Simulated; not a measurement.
# GaP: electron bands by LDA and PBEsol

GaP in the cubic space group F4̄3m, with a = 5.451 Å. The same cell and path were run with LDA and PBEsol. Each set has its zero at its own valence-band top.

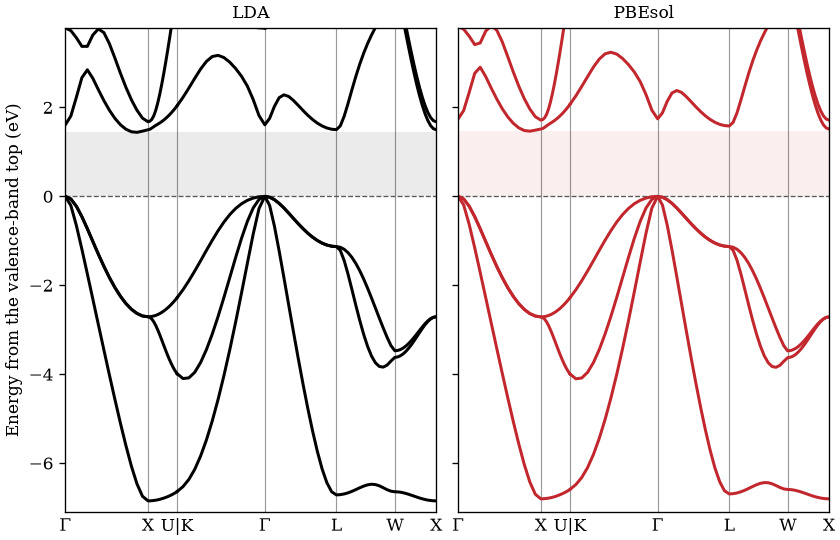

| functional | gap on the path (eV) | smallest vertical gap (eV) | valence top | conduction bottom |
| --- | --- | --- | --- | --- |
| LDA | 1.44 | 1.61 | Γ | between X and Γ (about 13 % of the way from X) |
| PBEsol | 1.47 | 1.74 | Γ | between X and Γ (about 13 % of the way from X) |

PBEsol gives the widest gap on this path, 1.47 eV, and LDA the narrowest, 1.44 eV: 0.03 eV apart. Both band edges stay at the same points.

Values given without a source come from calculations.

Measured cost of the runs behind these results (SCF, bands and DOS, GaP, 2 atoms, k-mesh 10×10×10, cutoff 420 eV, dense mesh 16×16×16), all on 2 threads of Arm Neoverse V2, shared host:

| level | wall time |
| --- | --- |
| PBEsol | 7.5 s |
| LDA | 6.8 s |
